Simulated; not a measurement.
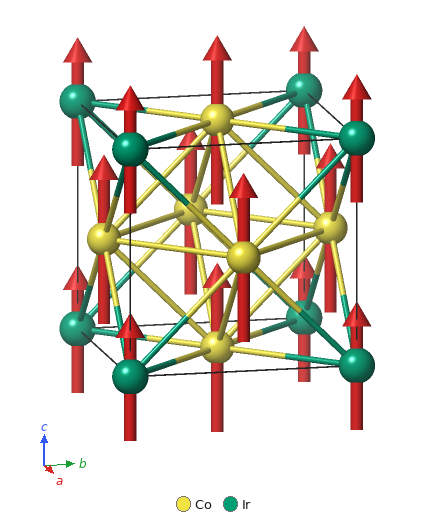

Ball-and-stick drawing of the structure, looking slightly off an axis. The simulation cell is outlined; an atom on or near a face, edge or corner is repeated at each equivalent position. Arrows are the site magnetic moments above 0.25 μB; longer means larger, and red and blue are up and down (without spin-orbit coupling the axis itself is arbitrary).

This is the state reached for Co3Ir. Setup: unnamed code, DFT PBEsol, scalar-relativistic, plane waves, PAW; plane-wave cutoff 420 eV, k-grid 12×12×12, Gaussian smearing of 0.1 eV, collinear spins.

> Characterise the magnetic order.

Ferromagnetic (within this cell). Site moments: 3 Co +1.1 μB and 1 Ir +0.3 μB. The net spin moment of the whole cell is 3.4 μB.

Its origin is a structure as deposited in the Crystallography Open Database, with elements exchanged, so it need not be a known form of the compound. The final geometry of a relaxation with DFT PBEsol, scalar-relativistic, plane waves, PAW is shown.

Run time: the PBEsol cell relaxation behind this (4 atoms in its input) took 34 s of wall time on 2 threads of Arm Neoverse V2, with a peak memory of 0.53 GiB. The host was shared with other jobs. The program was a development build.
